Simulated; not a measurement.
# Run report: Ti$_{6}$H, geometry relaxation (part 1 of 2)

The run: geometry relaxation of Ti$_{6}$H (slab, 7 atoms in the cell). Method and program: DFT PBE, scalar-relativistic, plane waves, PAW, PAW set soft_1, no spin polarisation.

The structure derives from an entry of the Crystallography Open Database. The input holds or restrains some coordinates. Forces given for the steps count only the free coordinates.

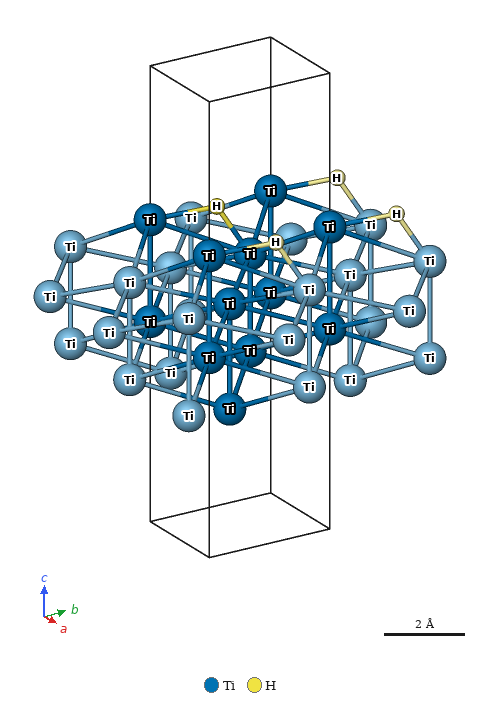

**Figure 1.** The starting structure (ball-and-stick view of the cell of the calculation, with the vacuum cut short, seen slightly off an axis; neighbours outside the cell are drawn fainter). An atom can appear more than once, as a periodic image.

The input
```yaml
crystal:
  lattice:
    - [4.6037402192, 0.0, 0.0]
    - [-2.3018701096, 3.9869559822, 0.0]
    - [0.0, 0.0, 19.9968207719]
  atoms:
    - { symbol: Ti, position: [0.6666666667, 0.3333333333, 0.2000317973] }
    - { symbol: Ti, position: [0.3333333333, 0.6666666667, 0.2470259945] }
    - { symbol: Ti, position: [0.0, 0.0, 0.2940201916] }
    - { symbol: Ti, position: [0.6666666667, 0.3333333333, 0.335309114] }
    - { symbol: Ti, position: [0.3333333333, 0.6666666667, 0.3717707007] }
    - { symbol: Ti, position: [0.0, 0.0, 0.4249085827] }
    - { symbol: H, position: [0.2222222222, 0.4444444444, 0.4359103315] }
basis:
  ecutwfc: 420
kpoints:
  mp_grid: { grid: [6, 6, 1] }
hamiltonian:
  xc: pbe
  pseudopotentials: { kind: paw, paw: { folder: soft_1 } }
scf:
  occupations: { method: gaussian, width: 0.1 }
output:
  forces: true
  eigenvalues: true
relax:
  adjacent_minimum: "off"
  f_tol: 0.025
  max_steps: 16
  constraints: [{ sites: [0, 1, 2, 3, 4, 5] }, { sites: [6], fix: xy }]
efield:
  axis: 3
  dipole_correction: true
  ramp_width: 0.04
```

Command:
```bash
dft run input.yaml --threads 1 --pin off --max-ram 3072MiB --backend cpu --events-out ev --progress --plain --runs-dir out
```

What the program printed
```
Engine: dft, aarch64-unknown-linux-gnu
Pseudopotentials: kind: paw
Pseudopotential: Ti, paw, valence charge 12, recommended cutoff 420 eV (normal), [file]
Pseudopotential: H, paw, valence charge 1, recommended cutoff 420 eV (normal), [file]
Functional definition: PBE
  parameter kappa = 0.804
  parameter beta = 0.06672455060314922
  exchange = pbe_x(kappa = kappa, mu = beta*pi^2/3)
  correlation = pbe_c(beta = beta)
Crystal: 7 atoms, lattice volume = 367.040 Å³
Basis set: ecut = 420 eV, 7225 PW (Γ), exchange–correlation on 64×64×270 points (8 copies of the dense FFT grid, shifted against one another)
Bands: 44, of which v1, the nominal top of the filled ones, is band 37 counted from 1 (36 counted from 0)
Symmetry: 2 space group operations
Space group: Cm (ITA 8), of the structure as read, at distance tolerance 7.2e-5 Å
k-points: 13 of 36 (time reversal used)
Non-local potential: Ti, projectors of the file, l = 0: 3, l = 1: 2, l = 2: 3, l = 3: 1
Non-local potential: H, projectors of the file, l = 0: 2, l = 1: 1
PAW form: soft (Blöchl's): semilocal exchange-correlation on the pseudo side does not see the compensation charge
PAW one-centre angular grid: Ti, 590 points (default); XC on 64 Gauss nodes
PAW one-centre angular grid: H, 110 points (default); XC on 64 Gauss nodes
Initial density: superposition of atomic densities (neutral atoms: chi_scale 0, normalization atom)
Initial wavefunctions: pseudopotential atomic-orbital guess
Functional: x = pbe(κ = 0.804, μ = 0.2195149727645171), c = pbe(β = 0.06672455060314922)
SCF iter   1: F=—  HF=-15018.658025 eV  |F-HF|=—  |Δ(HF+E_count)|=         —  Δρ=6.84e-2  dr2=9.63e1  ethr=3.10e-3  p=0.000 e·Å  D=1.38e-6 V/Å  ΔV_dip=-0.00 eV  dr2_dipole=2.83e0  V_vac-E_F(+/−)=8.20/8.20 eV  ⟨swp⟩=9.9  Hψ=2861  notcnv=0
efield: sawtooth ramp at fractional position 0.7980 (placed from the atoms, in the widest stretch of the axis that holds none; the zero of the levels goes with the place), width 0.0400; the density the first Hamiltonian is built on has a dipole p = 0.000 e·Å; the dipole correction subtracts the counter field D = 1.38e-6 V/Å, which shifts the + side's vacuum level by -0.00 eV against the − side's; the planar-averaged density in the ramp window peaks in size at 1.3e-6 e/Å³
preconditioner: auto → LDOS  [metal: Δε(μ)=0.032 eV  Ē_g=3.047 eV  σ=0.100 eV  W_gap=0.18  n_scr=66 (ndim 8)  ℏωp=9.7 eV  f_vac=0.579  D(μ)=13.17/eV (n_scr^D=94)  β→1.0]
SCF iter   2: F=—  HF=-15013.626012 eV  |F-HF|=—  |Δ(HF+E_count)|=    5.03e0  Δρ=1.12e-1  dr2=1.47e2  ethr=3.10e-3  p=-0.018 e·Å  D=-8.71e-3 V/Å  ΔV_dip=0.17 eV  dr2_dipole=6.20e0  V_vac-E_F(+/−)=2.80/2.63 eV  ⟨swp⟩=8.2  Hψ=2508  notcnv=0  defer=20
SCF iter   3: F=—  HF=-15009.069443 eV  |F-HF|=—  |Δ(HF+E_count)|=    4.56e0  Δρ=2.29e-2  dr2=6.12e0  ethr=3.10e-3  p=0.003 e·Å  D=1.35e-3 V/Å  ΔV_dip=-0.03 eV  dr2_dipole=1.40e-1  V_vac-E_F(+/−)=4.66/4.69 eV  ⟨swp⟩=6.6  Hψ=1708  notcnv=0  defer=8
SCF iter   4: F=—  HF=-15008.828882 eV  |F-HF|=—  |Δ(HF+E_count)|=   2.41e-1  Δρ=1.06e-2  dr2=1.22e0  ethr=3.10e-3  p=0.016 e·Å  D=7.90e-3 V/Å  ΔV_dip=-0.16 eV  dr2_dipole=2.59e-3  V_vac-E_F(+/−)=3.65/3.81 eV  ⟨swp⟩=4.5  Hψ=897  notcnv=0  defer=8
SCF iter   5: F=—  HF=-15008.773924 eV  |F-HF|=—  |Δ(HF+E_count)|=   5.50e-2  Δρ=4.53e-3  dr2=1.77e-1  ethr=1.67e-3  p=0.025 e·Å  D=1.24e-2 V/Å  ΔV_dip=-0.25 eV  dr2_dipole=7.21e-3  V_vac-E_F(+/−)=3.25/3.50 eV  ⟨swp⟩=3.1  Hψ=801  notcnv=0  defer=9
SCF iter   6: F=—  HF=-15008.777721 eV  |F-HF|=—  |Δ(HF+E_count)|=   3.80e-3  Δρ=1.35e-3  dr2=1.46e-2  ethr=2.43e-4  p=0.032 e·Å  D=1.59e-2 V/Å  ΔV_dip=-0.32 eV  dr2_dipole=9.03e-4  V_vac-E_F(+/−)=3.11/3.43 eV  ⟨swp⟩=2.4  Hψ=762  notcnv=0  defer=9
SCF iter   7: F=—  HF=-15008.778617 eV  |F-HF|=—  |Δ(HF+E_count)|=   8.97e-4  Δρ=8.79e-4  dr2=6.46e-3  ethr=1.99e-5  p=0.030 e·Å  D=1.49e-2 V/Å  ΔV_dip=-0.30 eV  dr2_dipole=2.29e-4  V_vac-E_F(+/−)=3.13/3.42 eV  ⟨swp⟩=2.1  Hψ=742  notcnv=0  defer=8
SCF iter   8: F=—  HF=-15008.778628 eV  |F-HF|=—  |Δ(HF+E_count)|=   1.08e-5  Δρ=5.13e-4  dr2=2.60e-3  ethr=8.85e-6  p=0.029 e·Å  D=1.43e-2 V/Å  ΔV_dip=-0.29 eV  dr2_dipole=6.91e-5  V_vac-E_F(+/−)=3.14/3.42 eV  ⟨swp⟩=1.0  Hψ=564  notcnv=0  defer=8
SCF iter   9: F=—  HF=-15008.778588 eV  |F-HF|=—  |Δ(HF+E_count)|=   4.05e-5  Δρ=1.20e-4  dr2=1.48e-4  ethr=3.56e-6  p=0.028 e·Å  D=1.38e-2 V/Å  ΔV_dip=-0.27 eV  dr2_dipole=3.39e-7  V_vac-E_F(+/−)=3.15/3.42 eV  ⟨swp⟩=1.9  Hψ=597  notcnv=0  defer=8
SCF iter  10: F=—  HF=-15008.778603 eV  |F-HF|=—  |Δ(HF+E_count)|=   1.51e-5  Δρ=5.10e-5  dr2=3.19e-5  ethr=2.02e-7  p=0.028 e·Å  D=1.36e-2 V/Å  ΔV_dip=-0.27 eV  dr2_dipole=2.20e-6  V_vac-E_F(+/−)=3.15/3.42 eV  ⟨swp⟩=2.9  Hψ=771  notcnv=0  defer=8
SCF iter  11: F=-15008.778600 eV  HF=-15008.778602 eV  |F-HF|=1.97e-6  |Δ(HF+E_count)|=   7.04e-7  Δρ=1.40e-5  dr2=2.34e-6  ethr=2.14e-8  p=0.027 e·Å  D=1.35e-2 V/Å  ΔV_dip=-0.27 eV  dr2_dipole=2.09e-7  V_vac-E_F(+/−)=3.15/3.42 eV  ⟨swp⟩=19.2  Hψ=3119  notcnv=0
SCF 1 converged in 11 iterations: F = -15008.778600 eV  dr2 = 2.34e-6
  greatest PAW one-centre occupation: 0.999 electrons in one spin orbital (limit 2), on the Ti atom at site 3 (counted from 0), in its partial waves of l = 0
relax step   1: F+E_penalty+E_count = -15008.77860009 eV  Δ(F+E_penalty+E_count) = +0.000e0 eV  max|allowed force component| = 2.779e0 eV/Å  Δτ_max = 0.0000 Å  (11 SCF iters, dr2 threshold 1.56e-5 eV, accepted)
Initial density: handed on by an earlier stage of this run
Initial wavefunctions: those handed on with the density
iter 1 solved again at ethr=1.19e-3 eV; its pass at ethr=3.10e-3 eV (dr2=8.70e-1 eV) is discarded
SCF iter   1: F=—  HF=-15009.191710 eV  |F-HF|=—  |Δ(HF+E_count)|=         —  Δρ=8.81e-3  dr2=7.93e-1  ethr=1.19e-3  p=0.027 e·Å  D=1.35e-2 V/Å  ΔV_dip=-0.27 eV  dr2_dipole=1.10e-1  V_vac-E_F(+/−)=3.12/3.39 eV  ⟨swp⟩=1.1  Hψ=1722  notcnv=0  defer=3
efield: sawtooth ramp at fractional position 0.7980 (handed on by an earlier solve), width 0.0400; the density the first Hamiltonian is built on has a dipole p = 0.027 e·Å; the dipole correction subtracts the counter field D = 1.35e-2 V/Å, which shifts the + side's vacuum level by -0.27 eV against the − side's; the planar-averaged density in the ramp window peaks in size at 1.8e-6 e/Å³
preconditioner: auto → LDOS  [metal: Δε(μ)=0.025 eV  Ē_g=2.128 eV  σ=0.100 eV  W_gap=0.14  n_scr=66 (ndim 8)  ℏωp=9.7 eV  f_vac=0.602  D(μ)=14.55/eV (n_scr^D=94)  β→1.0]
SCF iter   2: F=—  HF=-15009.147152 eV  |F-HF|=—  |Δ(HF+E_count)|=   4.46e-2  Δρ=3.35e-3  dr2=4.54e-2  ethr=1.09e-3  p=0.019 e·Å  D=9.55e-3 V/Å  ΔV_dip=-0.19 eV  dr2_dipole=4.36e-5  V_vac-E_F(+/−)=3.24/3.43 eV  ⟨swp⟩=2.0  Hψ=825  notcnv=0  defer=3
SCF iter   3: F=—  HF=-15009.147111 eV  |F-HF|=—  |Δ(HF+E_count)|=   4.06e-5  Δρ=1.55e-3  dr2=1.55e-2  ethr=6.22e-5  p=0.022 e·Å  D=1.09e-2 V/Å  ΔV_dip=-0.22 eV  dr2_dipole=9.99e-4  V_vac-E_F(+/−)=3.20/3.41 eV  ⟨swp⟩=2.0  Hψ=874  notcnv=0  defer=3
SCF iter   4: F=—  HF=-15009.145846 eV  |F-HF|=—  |Δ(HF+E_count)|=   1.27e-3  Δρ=4.35e-4  dr2=1.52e-3  ethr=2.12e-5  p=0.023 e·Å  D=1.12e-2 V/Å  ΔV_dip=-0.22 eV  dr2_dipole=1.42e-4  V_vac-E_F(+/−)=3.19/3.41 eV  ⟨swp⟩=1.8  Hψ=677  notcnv=0  defer=3
SCF iter   5: F=—  HF=-15009.145788 eV  |F-HF|=—  |Δ(HF+E_count)|=   5.81e-5  Δρ=1.28e-4  dr2=8.94e-5  ethr=1.37e-7  p=0.023 e·Å  D=1.12e-2 V/Å  ΔV_dip=-0.22 eV  dr2_dipole=6.25e-7  V_vac-E_F(+/−)=3.19/3.41 eV  ⟨swp⟩=11.0  Hψ=2872  notcnv=0
SCF iter   6: F=-15009.145784 eV  HF=-15009.145792 eV  |F-HF|=7.54e-6  |Δ(HF+E_count)|=   4.00e-6  Δρ=4.93e-5  dr2=1.45e-5  ethr=1.22e-7  p=0.023 e·Å  D=1.12e-2 V/Å  ΔV_dip=-0.22 eV  dr2_dipole=3.54e-7  V_vac-E_F(+/−)=3.19/3.41 eV  ⟨swp⟩=7.0  Hψ=2005  notcnv=0
SCF 2 converged in 6 iterations: F = -15009.145784 eV  dr2 = 1.45e-5
relax step   2: F+E_penalty+E_count = -15009.14578438 eV  Δ(F+E_penalty+E_count) = -3.672e-1 eV  max|allowed force component| = 1.108e0 eV/Å  Δτ_max = 0.1950 Å  (6 SCF iters, dr2 threshold 1.00e-4 eV, accepted)
iter 1 solved again at ethr=7.70e-4 eV; its pass at ethr=3.10e-3 eV (dr2=5.62e-1 eV) is discarded
SCF iter   1: F=—  HF=-15009.282639 eV  |F-HF|=—  |Δ(HF+E_count)|=         —  Δρ=7.00e-3  dr2=5.18e-1  ethr=7.70e-4  p=0.023 e·Å  D=1.12e-2 V/Å  ΔV_dip=-0.22 eV  dr2_dipole=6.69e-2  V_vac-E_F(+/−)=3.17/3.39 eV  ⟨swp⟩=1.1  Hψ=1711  notcnv=0  defer=2
efield: sawtooth ramp at fractional position 0.7980 (handed on by an earlier solve), width 0.0400; the density the first Hamiltonian is built on has a dipole p = 0.023 e·Å; the dipole correction subtracts the counter field D = 1.12e-2 V/Å, which shifts the + side's vacuum level by -0.22 eV against the − side's; the planar-averaged density in the ramp window peaks in size at 3.1e-6 e/Å³
preconditioner: auto → LDOS  [metal: Δε(μ)=0.002 eV  Ē_g=2.108 eV  σ=0.100 eV  W_gap=0.01  n_scr=66 (ndim 8)  ℏωp=9.7 eV  f_vac=0.601  D(μ)=14.37/eV (n_scr^D=94)  β→1.0]
SCF iter   2: F=—  HF=-15009.251120 eV  |F-HF|=—  |Δ(HF+E_count)|=   3.15e-2  Δρ=2.83e-3  dr2=3.45e-2  ethr=7.10e-4  p=0.006 e·Å  D=3.01e-3 V/Å  ΔV_dip=-0.06 eV  dr2_dipole=3.91e-4  V_vac-E_F(+/−)=3.36/3.42 eV  ⟨swp⟩=2.0  Hψ=826  notcnv=0  defer=2
SCF iter   3: F=—  HF=-15009.250206 eV  |F-HF|=—  |Δ(HF+E_count)|=   9.13e-4  Δρ=1.15e-3  dr2=7.38e-3  ethr=4.72e-5  p=0.010 e·Å  D=4.77e-3 V/Å  ΔV_dip=-0.10 eV  dr2_dipole=4.30e-4  V_vac-E_F(+/−)=3.31/3.41 eV  ⟨swp⟩=2.0  Hψ=875  notcnv=0  defer=2
SCF iter   4: F=—  HF=-15009.249406 eV  |F-HF|=—  |Δ(HF+E_count)|=   8.00e-4  Δρ=2.40e-4  dr2=5.42e-4  ethr=1.01e-5  p=0.010 e·Å  D=4.80e-3 V/Å  ΔV_dip=-0.10 eV  dr2_dipole=8.22e-5  V_vac-E_F(+/−)=3.31/3.41 eV  ⟨swp⟩=2.2  Hψ=745  notcnv=0  defer=2
SCF iter   5: F=-15009.249393 eV  HF=-15009.249426 eV  |F-HF|=3.31e-5  |Δ(HF+E_count)|=   2.07e-5  Δρ=9.18e-5  dr2=4.63e-5  ethr=1.05e-7  p=0.010 e·Å  D=4.81e-3 V/Å  ΔV_dip=-0.10 eV  dr2_dipole=1.21e-6  V_vac-E_F(+/−)=3.31/3.41 eV  ⟨swp⟩=9.6  Hψ=2756  notcnv=0
SCF 3 converged in 5 iterations: F = -15009.249393 eV  dr2 = 4.63e-5
relax step   3: F+E_penalty+E_count = -15009.24939334 eV  Δ(F+E_penalty+E_count) = -1.036e-1 eV  max|allowed force component| = 8.814e-2 eV/Å  Δτ_max = 0.1850 Å  (5 SCF iters, dr2 threshold 7.68e-5 eV, accepted)
SCF iter   1: F=—  HF=-15009.250559 eV  |F-HF|=—  |Δ(HF+E_count)|=         —  Δρ=7.74e-4  dr2=6.23e-3  ethr=1.01e-4  p=0.010 e·Å  D=4.81e-3 V/Å  ΔV_dip=-0.10 eV  dr2_dipole=7.23e-4  V_vac-E_F(+/−)=3.31/3.41 eV  ⟨swp⟩=1.7  Hψ=867  notcnv=0
efield: sawtooth ramp at fractional position 0.7980 (handed on by an earlier solve), width 0.0400; the density the first Hamiltonian is built on has a dipole p = 0.010 e·Å; the dipole correction subtracts the counter field D = 4.81e-3 V/Å, which shifts the + side's vacuum level by -0.10 eV against the − side's; the planar-averaged density in the ramp window peaks in size at 3.5e-6 e/Å³
preconditioner: auto → LDOS  [metal: Δε(μ)=0.004 eV  Ē_g=2.108 eV  σ=0.100 eV  W_gap=0.02  n_scr=66 (ndim 8)  ℏωp=9.7 eV  f_vac=0.601  D(μ)=14.38/eV (n_scr^D=94)  β→1.0]
SCF iter   2: F=—  HF=-15009.250121 eV  |F-HF|=—  |Δ(HF+E_count)|=   4.37e-4  Δρ=3.24e-4  dr2=3.83e-4  ethr=8.54e-6  p=0.007 e·Å  D=3.55e-3 V/Å  ΔV_dip=-0.07 eV  dr2_dipole=7.41e-8  V_vac-E_F(+/−)=3.34/3.41 eV  ⟨swp⟩=2.0  Hψ=746  notcnv=0
SCF iter   3: F=—  HF=-15009.250148 eV  |F-HF|=—  |Δ(HF+E_count)|=   2.69e-5  Δρ=1.44e-4  dr2=8.27e-5  ethr=5.25e-7  p=0.008 e·Å  D=3.72e-3 V/Å  ΔV_dip=-0.07 eV  dr2_dipole=2.05e-6  V_vac-E_F(+/−)=3.33/3.41 eV  ⟨swp⟩=2.0  Hψ=1037  notcnv=0
SCF iter   4: F=—  HF=-15009.250299 eV  |F-HF|=—  |Δ(HF+E_count)|=   1.50e-4  Δρ=2.73e-5  dr2=7.27e-6  ethr=1.13e-7  p=0.008 e·Å  D=3.72e-3 V/Å  ΔV_dip=-0.07 eV  dr2_dipole=1.20e-6  V_vac-E_F(+/−)=3.33/3.41 eV  ⟨swp⟩=2.0  Hψ=737  notcnv=0
SCF iter   5: F=—  HF=-15009.250300 eV  |F-HF|=—  |Δ(HF+E_count)|=   1.64e-6  Δρ=1.29e-5  dr2=9.94e-7  ethr=9.95e-9  p=0.008 e·Å  D=3.72e-3 V/Å  ΔV_dip=-0.07 eV  dr2_dipole=5.64e-8  V_vac-E_F(+/−)=3.33/3.41 eV  ⟨swp⟩=2.2  Hψ=714  notcnv=0
SCF iter   6: F=—  HF=-15009.250301 eV  |F-HF|=—  |Δ(HF+E_count)|=   9.03e-8  Δρ=5.86e-6  dr2=2.77e-7  ethr=1.36e-9  p=0.008 e·Å  D=3.72e-3 V/Å  ΔV_dip=-0.07 eV  dr2_dipole=2.43e-8  V_vac-E_F(+/−)=3.33/3.41 eV  ⟨swp⟩=2.0  Hψ=695  notcnv=0
SCF iter   7: F=-15009.250301 eV  HF=-15009.250301 eV  |F-HF|=1.44e-8  |Δ(HF+E_count)|=   9.21e-8  Δρ=2.80e-6  dr2=5.61e-8  ethr=1.37e-10  p=0.008 e·Å  D=3.72e-3 V/Å  ΔV_dip=-0.07 eV  dr2_dipole=3.54e-9  V_vac-E_F(+/−)=3.33/3.41 eV  ⟨swp⟩=8.1  Hψ=2036  notcnv=0
SCF 4 converged in 7 iterations: F = -15009.250301 eV  dr2 = 5.61e-8
relax step   4: F+E_penalty+E_count = -15009.25030061 eV  Δ(F+E_penalty+E_count) = -9.073e-4 eV  max|allowed force component| = 7.321e-3 eV/Å  Δτ_max = 0.0220 Å  (7 SCF iters, accepted)
```

The PBE relaxation behind this (7 atoms in its input) took 77 s of wall time on one thread of Arm Neoverse V2, with a peak memory of 0.53 GiB. The host was shared with other jobs. The program was a development build.
